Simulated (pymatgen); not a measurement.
# Sr₄P₂O: X-ray and neutron lines compared

Sr₄P₂O in the tetragonal space group I4/mmm; a = 4.814 Å and c = 15.995 Å (computed by DFT). The two patterns below are simulations from the same structure, for Cu Kα radiation (1.5418 Å) and neutrons of 1.225 Å (without magnetic scattering). The axis d doesn’t depend on the wavelength, so lines of the same planes stand at the same place.

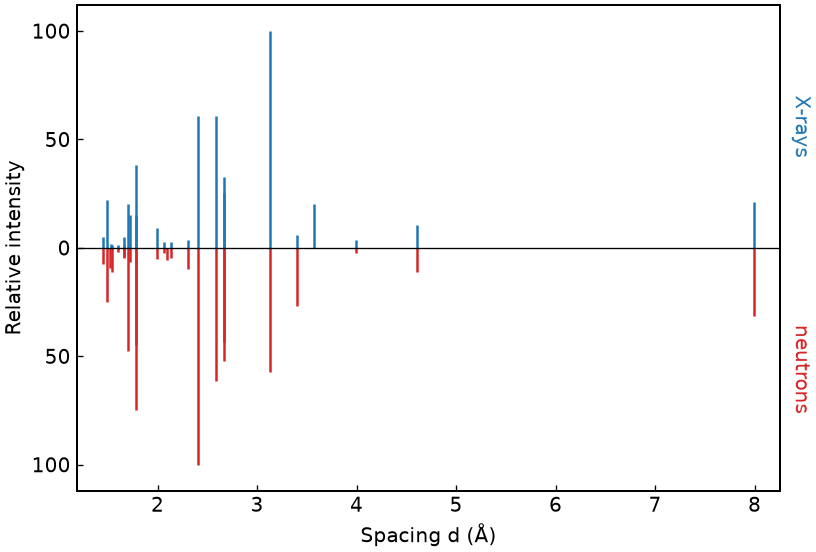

In the range that both cover, (112) (d = 3.132 Å) is the strongest line with X-rays and (200) (d = 2.407 Å) with neutrons. (200) goes from 61 % with X-rays to 100 % with neutrons. (112) goes from 100 % with X-rays to 57 % with neutrons. X-rays scatter from electrons, so Sr with 38 of them outweighs O with 8, and the atoms' scattering falls off towards small d. Neutrons scatter from nuclei, without such a fall-off, and with scattering lengths that have nothing to do with the number of electrons: 7.0 fm for Sr, 5.1 fm for P and 5.8 fm for O. The X-ray pattern was computed with the atoms at rest, the neutron pattern with B factors of 0.8 to 1.4 Å². Both patterns are scaled to their strongest line in the range shown, and some weak lines are left out. The structure is taken as given: this run doesn't tell whether it is the form that the compound takes at room conditions.

What the underlying runs cost (pymatgen, Sr4P2O), all on 1 thread of Intel Xeon 6975P-C (Granite Rapids), shared host:

| run | wall time |
| --- | --- |
| X-ray powder pattern | 3.4 s |
| neutron powder pattern | 2.3 s |
